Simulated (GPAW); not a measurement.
# Monolayer GaS, strain -1 %: surface electronic structure, part 2 of 2

Aim: the bands that angle-resolved photoemission would see on monolayer GaS, strain -1 %, and the vacuum level.

GPAW 26.7.0; DFT, PBEsol, PAW datasets of GPAW, plane waves, scalar-relativistic.

So far, gap on the k-mesh (eV): step 2 (relaxation) 2.56.

### Step 3. Layer-resolved bands, DOS and potential

The main run: bands along the zone's path, the DOS and the planar potential.

run.py

```python
import json
import numpy as np
from ase import Atoms
from ase.parallel import paropen
from gpaw import GPAW, PW, FermiDirac, Mixer, MixerDif, setup_paths

setup_paths.insert(0, '.')
atoms = Atoms(['S', 'Ga', 'Ga', 'S'],
              cell=[[3.54915, 0.0, 0.0], [-1.774575, 3.073654, 0.0], [0.0, 0.0, 19.65]],
              scaled_positions=[[0.666667, 0.333333, 0.618982], [0.333333, 0.666667, 0.562074], [0.333333, 0.666667, 0.437926], [0.666667, 0.333333, 0.381018]],
              pbc=(True, True, True))
params = dict(mode=PW(420),
              xc='PBEsol',
              kpts={'size': (12, 12, 1), 'gamma': True},
              occupations=FermiDirac(0.02),
              nbands=-8,
              maxiter=200,
              txt='gs.txt',
              mixer=Mixer(0.05, 8, 80))
atoms.calc = calc = GPAW(**params)
atoms.get_potential_energy()
ef = calc.get_fermi_level()
nk, ns = len(calc.get_ibz_k_points()), calc.get_number_of_spins()
out = dict(free=atoms.get_potential_energy(force_consistent=True), ef=ef, nel=calc.get_number_of_electrons(), cell=atoms.cell[:], frac=atoms.get_scaled_positions(wrap=False),
           eig=[[calc.get_eigenvalues(k, s) for k in range(nk)] for s in range(ns)], forces=atoms.get_forces(apply_constraint=False))
out['v'] = calc.get_electrostatic_potential().mean(axis=(0, 1))
out['site_potential'] = calc.get_atomic_electrostatic_potentials()
dos = calc.dos(shift_fermi_level=False)
e = ef + np.arange(-30, 12, 0.05)
out['e'], out['dos'] = e - ef, dos.raw_dos(e, width=0.12)
kpts = [[0.333333, 0.333333, 0.0], [0.316667, 0.316667, 0.0], [0.3, 0.3, 0.0], [0.283333, 0.283333, 0.0], ..., [0.35, 0.3, 0.0]]  # list cut here
bands = calc.fixed_density(kpts=kpts, symmetry='off', txt='bands.txt', convergence={'bands': -2})
out['band_e'] = [[bands.get_eigenvalues(k, s) for k in range(len(kpts))] for s in range(ns)]
bands.write('bands.gpw', mode='all')
with paropen('out.json', 'w') as f:
    json.dump(out, f, default=lambda a: a.tolist())
```

Run with:

```bash
gpaw-setup -f PBEsol S > setup.log
gpaw-setup -f PBEsol Ga > setup.log
OMP_NUM_THREADS=1 mpirun -n 2 gpaw python run.py > run.log
```

Numbers of over 12 decimals in the logs are rounded to 6 here.

The log of the run:

```text
__  _  _
 | _ |_)|_||  |
 |__||  | ||/\| - 26.7.0

units:  Angstrom and eV
cores:  2
OpenMP: True

Versions:

Paths:
        _gpaw.cpython-312-x86_64-linux-gnu.so

Git-hashes:

OMP_NUM_THREADS: 1

Environment variables:
  GPAW_CPUPY:          False
  GPAW_DEBUG:          False
  GPAW_MPI_BACKEND:    cgpaw
  GPAW_MPI_OPTIONS:    None
  GPAW_NO_C_EXTENSION: False
  GPAW_NO_GPU_MPI:     False
  GPAW_TRACE:          False
  GPAW_USE_GPUS:       False

Input parameters:
  mode=PW(ecut=420.0),
  kpts=MonkhorstPack(size=(12, 12, 1), gamma=True),
  maxiter=200,
  mixer=Pulay(name='pulay', nmaxold=8, beta=0.05, weight=80, sigma=0.015, g_ss=None),
  nbands=-8,
  occupations=Occupations(name='fermi-dirac', width=0.02, fixmagmom=False),
  xc=XC(name='PBEsol')

Diagonalizing LCAO Hamiltonian
Converting LCAO to pw mode

           S
        Ga

        Ga

           S

Atoms  # Å, Bohr magnetons
|   | symbol |         x |        y |         z |    initial magnetic moments |
|---|--------|-----------|----------|-----------|-----------------------------|
| 0 |      S |  1.774577 | 1.024550 | 12.162996 | ( 0.0000,  0.0000,  0.0000) |
| 1 |     Ga | -0.000002 | 2.049104 | 11.044754 | ( 0.0000,  0.0000,  0.0000) |
| 2 |     Ga | -0.000002 | 2.049104 |  8.605246 | ( 0.0000,  0.0000,  0.0000) |
| 3 |      S |  1.774577 | 1.024550 |  7.487004 | ( 0.0000,  0.0000,  0.0000) |

Unit cell  # Å
| periodic |         x |        y |         z |   lengths |     angles |
|----------|-----------|----------|-----------|-----------|------------|
|      yes |  3.549150 | 0.000000 |  0.000000 |  3.549150 |  90.000000 |
|      yes | -1.774575 | 3.073654 |  0.000000 |  3.549150 |  90.000000 |
|      yes |  0.000000 | 0.000000 | 19.650000 | 19.650000 | 120.000000 |

Number of symmetries: 2
Symmetry operations  # r_c * U_cc + t_c -> r_c
|   | kind |            matrix            |
|---|------|------------------------------|
| 0 |  E   |  1, 0, 0,  0, 1, 0,  0, 0, 1 |
| 1 |  σ   |  1, 0, 0,  0, 1, 0,  0, 0,-1 |

BZ-sampling:
  Number of BZ points: 144
  Number of IBZ points: 74

  Monkhorst-Pack size: [12, 12, 1]
  Monkhorst-Pack shift: [0.041667, 0.041667, 0.0]

K-points  # in reciprocal-cell coordinates
|     |                                coordinates |     weight |
|-----|--------------------------------------------|------------|
|   0 | ( -0.00000000,  -0.00000000,   0.00000000) | 0.00694444 |
|   1 | ( -0.00000000,   0.08333333,   0.00000000) | 0.01388889 |
|   2 | ( -0.00000000,   0.16666667,   0.00000000) | 0.01388889 |
|   3 | ( -0.00000000,   0.25000000,   0.00000000) | 0.01388889 |
|   4 | ( -0.00000000,   0.33333333,   0.00000000) | 0.01388889 |
|   5 | ( -0.00000000,   0.41666667,   0.00000000) | 0.01388889 |
|   6 | ( -0.00000000,   0.50000000,   0.00000000) | 0.00694444 |
|   7 | (  0.08333333,  -0.41666667,   0.00000000) | 0.01388889 |
|   8 | (  0.08333333,  -0.33333333,   0.00000000) | 0.01388889 |
|   9 | (  0.08333333,  -0.25000000,   0.00000000) | 0.01388889 |
| ... |                                            |            |
|  73 | (  0.50000000,   0.50000000,   0.00000000) | 0.00694444 |

Plane wave coefficients: 4224
Cutoff: 420.0 eV

Spin-components: 1 (collinear spins)
Bands:           17
Projectors:      20
Spin-degeneracy: 2
Datatype:        complex128

  Storage: CPU
  Wave functions: 83_551_328 bytes (41_775_664 per core)
  Projectors: 113_040_032 bytes (56_520_016 per core)

Parallelization:
  kpt:    2
  domain: 1
  band:   1

Density:
  Valence electrons: 18.0
  Components: 1
  Grid points: [18 18 96]
  Charge: 0.0  # |e|

Potential:
  Grid points: [18 18 96]

species:
  S:
    name:    Sulfur
    Z:       16.0
    valence: 6
    core:    10
    charge:  0.0  # [|e|]
    compensation charges:
      type: gauss
      rc: 0.24  # [Å]
      lmax: 2
    cutoffs:
      filter: 1.77  # [Å]
      core: 1.66  # [Å]
    projectors
    | kind |    occ | energy [eV] | rcut [Å] |
    |------|--------|-------------|----------|
    |   3s |  2.000 |     -17.192 |    0.974 |
    |   3p |  4.000 |      -6.978 |    0.979 |
    |    s |        |      10.020 |    0.974 |
    |    p |        |      20.234 |    0.979 |
    |    d |        |       0.000 |    0.900 |

    Using partial waves for S as LCAO basis

  Ga:
    name:    Gallium
    Z:       31.0
    valence: 3
    core:    28
    charge:  0.0  # [|e|]
    compensation charges:
      type: gauss
      rc: 0.37  # [Å]
      lmax: 2
    cutoffs:
      filter: 2.06  # [Å]
      core: 4.17  # [Å]
    projectors
    | kind |    occ | energy [eV] | rcut [Å] |
    |------|--------|-------------|----------|
    |   4s |  2.000 |      -8.959 |    1.164 |
    |   4p |  1.000 |      -2.572 |    1.164 |
    |    s |        |      18.252 |    1.164 |
    |    p |        |      24.640 |    1.164 |
    |    d |        |       0.000 |    1.164 |

    Using partial waves for Ga as LCAO basis

Reference energy: -127369.269447  # eV

eigensolver:
  PPCG
  Converge bands: occupied
  niter=2

density mixing:
  Pulay-Mixer
  Linear mixing parameters: 0.05
  Old densities: 8
  Fourier metric: weight=80, sigma=0.015

occupation numbers:
  Fermi-Dirac:
    width: 0.0200  # eV

poisson solver:
  ecut: 3360.0  # eV

xc functional:
  name: PBEsol with 2 nearest neighbor stencil

Initialization done in: 3.638 s

convergence criteria:
- Maximum [total energy] change in last 3 cyles: 0.0005 eV / valence electron
- Maximum integral of absolute [dens]ity change: 0.0001 electrons / valence electron
- Maximum integral of absolute [eigenst]ate change: 4e-08 eV^2 / valence electron
maximum number of iterations: 200

SCF iterations
|iter     |     time |      energy | eigst |  dens |
|---------|----------|-------------|-------|-------|
|iter:   1|          |  -18.267803 | -0.20 |       |
|iter:   2|          |  -18.219293 | -1.69 | -0.93 |
|iter:   3|          |  -18.000200 | -2.12 | -0.97 |
|iter:   4|          |  -17.974206 | -2.81 | -1.21 |
|iter:   5|          |  -17.951883 | -2.43 | -1.32 |
|iter:   6|          |  -17.960249 | -2.94 | -1.64 |
|iter:   7|          |  -17.946459 | -3.04 | -1.83 |
|iter:   8|          |  -17.946496 | -4.67 | -2.63 |
|iter:   9|          |  -17.946417c| -4.93 | -2.74 |
|iter:  10|          |  -17.946424c| -6.03 | -3.43 |
|iter:  11|          |  -17.946415c| -6.03 | -3.32 |
|iter:  12|          |  -17.946415c| -7.50c| -4.03c|

Converged in 12 steps
SCF loop duration: 46.259 s (3.855 s/step)
Energy contributions relative to reference atoms: (reference = -127369.269447)

Energy contributions:
  Kinetic:          40.421295
  Coulomb:         -36.514128
  Zero:              0.122731
  External:          0.000000
  Xc:              -21.976314
  Entropy:           0.000000
  Spinorbit:         0.000000
  ----------------------------
  Free energy:     -17.946415
  Extrapolated:    -17.946415

dipole moment: (-0.754610, 0.435615, -0.000285)  # |e|*Ang

Fermi level: -1.140
Eigenvalues  # (at kpt = [-0.000, -0.000, 0.000])
| band index |      eig [eV] | occ [0-2] |
|------------|---------------|-----------|
|          0 |       -15.751 |     2.000 |
|          1 |       -15.558 |     2.000 |
|          2 |        -8.446 |     2.000 |
|          3 |        -5.739 |     2.000 |
|          4 |        -2.993 |     2.000 |
|          5 |        -2.993 |     2.000 |
|          6 |        -2.902 |     2.000 |
|          7 |        -2.902 |     2.000 |
|          8 |        -2.500 |     2.000 |
|          9 |         0.494 |     0.000 |
|         10 |         1.522 |     0.000 |
|         11 |         3.238 |     0.000 |
|         12 |         3.238 |     0.000 |
|         13 |         3.612 |     0.000 |
|         14 |         3.648 |     0.000 |
|         15 |         4.437 |     0.000 |
|         16 |         4.437 |     0.000 |

Gap: 2.560 eV
Transition (v -> c):
  (s=0, k=22, n=8, [0.17, -0.17, 0.00]) -> (s=0, k=73, n=9, [0.50, 0.50, 0.00])
Direct/indirect transitions are different
Direct gap: 2.994 eV
Transition at: (s=0, k=0, n=8, [-0.00, -0.00, 0.00])

Forces  # eV/Ang
|        x |        y |        z |
|----------|----------|----------|
| -0.00002 |  0.00002 |  0.02638 |  # S    0
|  0.00003 | -0.00002 |  0.01907 |  # Ga   1
|  0.00003 | -0.00002 | -0.01907 |  # Ga   2
| -0.00002 |  0.00002 | -0.02638 |  # S    3

Force computation time: 0.364  # s

timing:  # [seconds]
  Total:  89.797  # ━━━━━━━━━━━━━━━━━━━━━━━━━━━━━━━━━━━━━━━━━━━━━━━━━━━━━━━━━
  Init:    3.202  # ━━
  SCF:    46.259  # ━━━━━━━━━━━━━━━━━━━━━━━━━━━━━╸
  Forces:  0.364  #

Max RSS: 344.418  # MiB
```

It took 92 s on 2 MPI ranks of Intel Xeon at 2.80GHz (Skylake/Cascade Lake), shared host; 3 min of CPU time.

This step gave:

- free energy: -17.95 eV
- Fermi energy: -1.140 eV
- gap on the k-mesh: 2.560 eV
- ionisation potential, upper face: 6.378 eV
- upper vacuum level less the lowest empty level (Kohn–Sham affinity): 3.818 eV
- ionisation potential, lower face: 6.378 eV

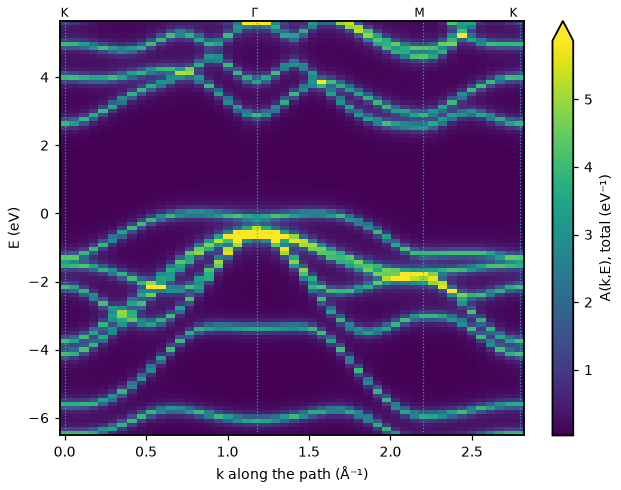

A(k,E), total over k along the path and E. Zero: valence-band maximum.

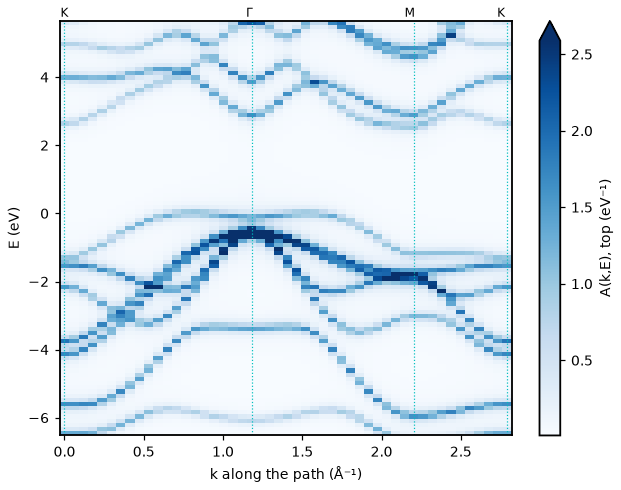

A(k,E), top over k along the path and E. Zero: valence-band maximum.

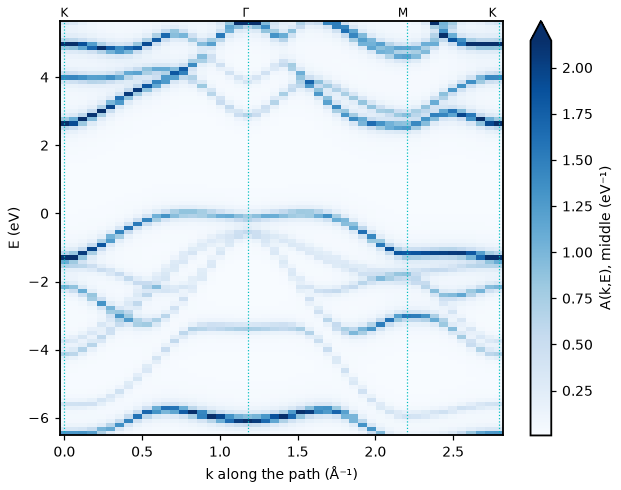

A(k,E), middle over k along the path and E. Zero: valence-band maximum.

Peaks of A(k,E) at the labelled points: for each region the eleven nearest the zero at most, each over 6 % of that point's highest, and the highest may be left out; weight and spread sum the levels within three half widths or 0.3 eV, so near peaks share levels. Peaks of the spectral function, the first 40 of 74 rows:

| point | weight on | E (eV) | A (1/eV) | weight near the peak | rms spread of levels (eV) |
| --- | --- | --- | --- | --- | --- |
| K | total | -5.62 | 4.035 | 1 | 0 |
| K | total | -4.14 | 4.132 | 1 | 0 |
| K | total | -3.76 | 4.155 | 1 | 0 |
| K | total | -2.16 | 4.085 | 1 | 0 |
| K | total | -1.5 | 4.652 | 2 | 0.096 |
| K | total | -1.32 | 4.624 | 2 | 0.096 |
| K | total | 2.64 | 3.951 | 1 | 0 |
| K | total | 4 | 4.032 | 1 | 0 |
| K | total | 4.96 | 4.058 | 1 | 0 |
| K | top | -5.62 | 1.786 | 0.444 | 0 |
| K | top | -4.14 | 1.732 | 0.418 | 0 |
| K | top | -3.76 | 1.893 | 0.458 | 0 |
| K | top | -2.16 | 1.54 | 0.377 | 0 |
| K | top | -1.5 | 1.892 | 0.643 | 0.089 |
| K | top | -1.32 | 1.1 | 0.643 | 0.089 |
| K | top | 2.64 | 0.828 | 0.209 | 0 |
| K | top | 4 | 1.295 | 0.322 | 0 |
| K | top | 4.96 | 0.833 | 0.203 | 0 |
| K | middle | -5.62 | 0.464 | 0.113 | 0 |
| K | middle | -4.14 | 0.668 | 0.164 | 0 |
| K | middle | -3.76 | 0.369 | 0.084 | 0 |
| K | middle | -2.16 | 1.005 | 0.245 | 0 |
| K | middle | -1.32 | 2.423 | 0.714 | 0.072 |
| K | middle | 2.64 | 2.296 | 0.583 | 0 |
| K | middle | 4 | 1.442 | 0.355 | 0 |
| K | middle | 4.96 | 2.391 | 0.594 | 0 |
| Γ | total | -6.06 | 3.962 | 1 | 0 |
| Γ | total | -3.36 | 4 | 1 | 0 |
| Γ | total | -0.56 | 12.12 | 4 | 0.046 |
| Γ | total | -0.12 | 4.496 | 1 | 0 |
| Γ | total | 2.88 | 4.002 | 1 | 0 |
| Γ | total | 3.9 | 4.036 | 1 | 0 |
| Γ | total | 5.62 | 8.291 | 2 | 0 |
| Γ | top | -6.06 | 0.81 | 0.204 | 0 |
| Γ | top | -3.36 | 1.592 | 0.398 | 0 |
| Γ | top | -0.56 | 5.79 | 1.914 | 0.046 |
| Γ | top | -0.12 | 1.686 | 0.362 | 0 |
| Γ | top | 2.88 | 1.671 | 0.418 | 0 |
| Γ | top | 3.9 | 1.803 | 0.448 | 0 |
| Γ | top | 5.62 | 2.554 | 0.614 | 0 |

The planar mean, electrostatic potential oscillates, so the rows of the table below give means over windows of 1 Å about each position, cut where the curve ends. Its maxima inside the range that stand out by 2 % of the span (Å: eV): 8.1: -7.44, 9.8: 2.92, 11.6: -7.44. Its minima: 7.5: -14.5, 8.6: -9.96, 11.1: -9.96, 12.2: -14.5.

From the valence-band maximum. Planar mean, electrostatic potential against z; means over each step:

| z (Å) | planar mean, electrostatic potential (eV) |
| --- | --- |
| 0 | 6.38 |
| 1 | 6.38 |
| 2 | 6.38 |
| 3 | 6.38 |
| 4 | 6.38 |
| 5 | 6.35 |
| 6 | 5.77 |
| 7 | -3.73 |
| 8 | -9.86 |
| 9 | -4.65 |
| 10 | 1.64 |
| 11 | -7.69 |
| 12 | -10.8 |
| 13 | 2.02 |
| 14 | 6.18 |
| 15 | 6.37 |
| 16 | 6.38 |
| 17 | 6.38 |
| 18 | 6.38 |
| 19 | 6.38 |

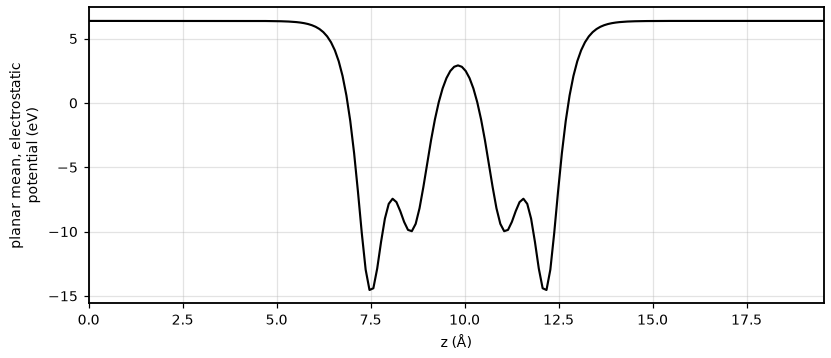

Planar mean, electrostatic potential, plotted against z.

The DOS has structure finer than the step of the table below, so its rows give means over 1 eV, whole bins alone (the curve runs from -14.6 to 6.29 eV). Peaks (eV: height): -11.8: 4.56, -5.8: 4.16, -3.3: 4.84, -2.2: 5.54, -1.7: 5.11, 5.0: 4.17, 6.0: 5.24.

DOS against E, zero at the valence-band maximum; means over each step:

| E (eV) | DOS (states/eV/cell) |
| --- | --- |
| -14 | 0.00313 |
| -13 | 1.17 |
| -12 | 2.75 |
| -11 | 0.0737 |
| -10 | 0 |
| -9 | 0 |
| -8 | 0 |
| -7 | 0.430 |
| -6 | 2.26 |
| -5 | 0.626 |
| -4 | 0.811 |
| -3 | 2.61 |
| -2 | 3.96 |
| -1 | 2.28 |
| 0 | 1.02 |
| 1 | 0 |
| 2 | 0.0276 |
| 3 | 1.98 |
| 4 | 1.94 |
| 5 | 2.33 |

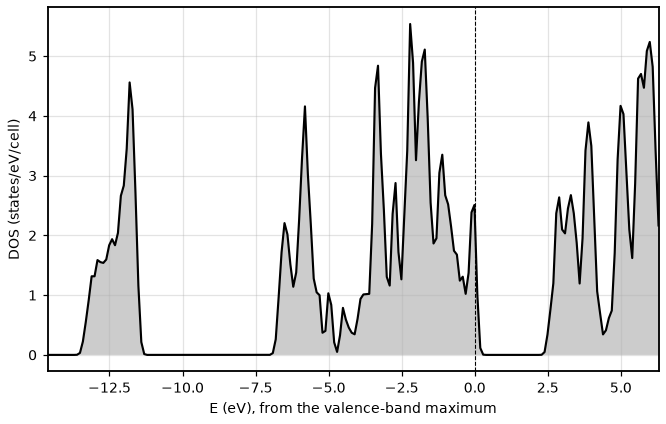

DOS against E.

Electrostatic potential energy averaged over the atom's compensation charge by atom:

| atom | electrostatic potential energy averaged over the atom's compensation charge (eV) |
| --- | --- |
| S1 | -189 |
| Ga2 | -73 |
| Ga3 | -73 |
| S4 | -189 |

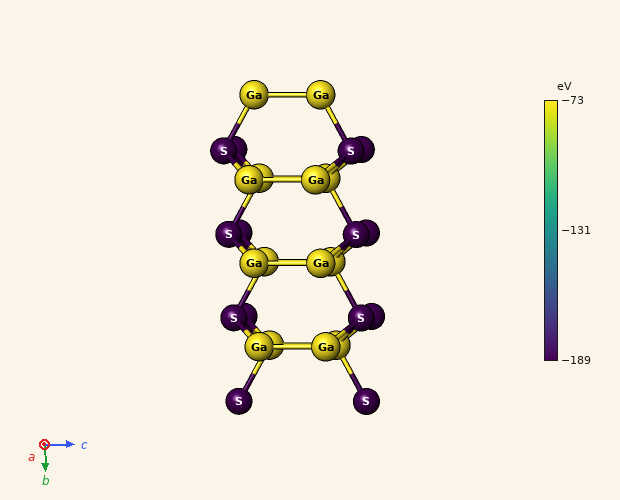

Atoms coloured by electrostatic potential energy averaged over the atom's compensation charge. 1×3×1 cells are drawn. Some periodic images of atoms are drawn too.

States with weight above 0.08 nearest the zero at K of the zone, within the window kept, -6.7 to 5.7 eV (levels that the program groups as degenerate share a row):

| E (eV) | weight, total | weight, top | weight, middle |
| --- | --- | --- | --- |
| -6.47 | 1.00 | 0.34 | 0.33 |
| -5.62 | 1.00 | 0.44 | 0.11 |
| -4.13 | 1.00 | 0.42 | 0.16 |
| -3.75 | 1.00 | 0.46 | 0.08 |
| -2.15 | 1.00 | 0.38 | 0.24 |
| -1.50 | 1.00 | 0.44 | 0.12 |
| -1.31 | 1.00 | 0.20 | 0.59 |
| 2.65 | 1.00 | 0.21 | 0.58 |
| 4.00 | 1.00 | 0.32 | 0.35 |
| 4.96 | 1.00 | 0.20 | 0.59 |

States with weight above 0.08 nearest the zero at Γ of the zone, within the window kept, -6.7 to 5.7 eV (levels that the program groups as degenerate share a row):

| E (eV) | weight, total | weight, top | weight, middle |
| --- | --- | --- | --- |
| -6.06 | 1.00 | 0.20 | 0.59 |
| -3.36 | 1.00 | 0.40 | 0.20 |
| -0.61 | 2.00 | 0.95 | 0.10 |
| -0.52 | 2.00 | 0.97 | 0.07 |
| -0.12 | 1.00 | 0.36 | 0.28 |
| 2.88 | 1.00 | 0.42 | 0.16 |
| 3.90 | 1.00 | 0.45 | 0.10 |
| 5.62 | 2.00 | 0.61 | 0.77 |

States with weight above 0.08 nearest the zero at M of the zone, within the window kept, -6.7 to 5.7 eV (levels that the program groups as degenerate share a row):

| E (eV) | weight, total | weight, top | weight, middle |
| --- | --- | --- | --- |
| -5.94 | 1.00 | 0.45 | 0.11 |
| -3.03 | 1.00 | 0.30 | 0.40 |
| -1.96 | 1.00 | 0.45 | 0.10 |
| -1.79 | 1.00 | 0.43 | 0.14 |
| -1.76 | 1.00 | 0.47 | 0.06 |
| -1.19 | 1.00 | 0.26 | 0.48 |
| 2.56 | 1.00 | 0.30 | 0.40 |
| 2.91 | 1.00 | 0.39 | 0.23 |
| 4.61 | 1.00 | 0.36 | 0.27 |
| 4.85 | 1.00 | 0.37 | 0.26 |

The largest force component on a free atom is 0.026 eV/Å, so the atoms are at rest for these settings too.

### Step 4. Results

```json
{
 "ionisation potential": "6.38 eV",
 "electron affinity (Kohn–Sham)": "3.82 eV"
}
```

The valence top of monolayer GaS, strain -1 % lies 6.38 eV below the vacuum and the lowest empty level 3.82 eV. The gap on the path is indirect, from a point between K and Γ to M. The strain counts from the parent's lattice, not from this functional's own. The affinity uses the Kohn–Sham gap, which is too small, so the true affinity is lower and the true ionisation potential usually higher.

[Logs are printed without paths, hosts, clocks, repeated set-up lines and the standing remarks that a program may print on its own settings, such as how far it seeks lower states.]

[Hosts, paths, dates, database ids (printed as entryN), source tags and the programs' standing remarks are cut or masked in the printed files.]

[Maps of the electrostatic potential energy from the unnamed code leave out the sawtooth potential of an applied field or a dipole correction, so their vacuum need not be flat; work functions include it.]
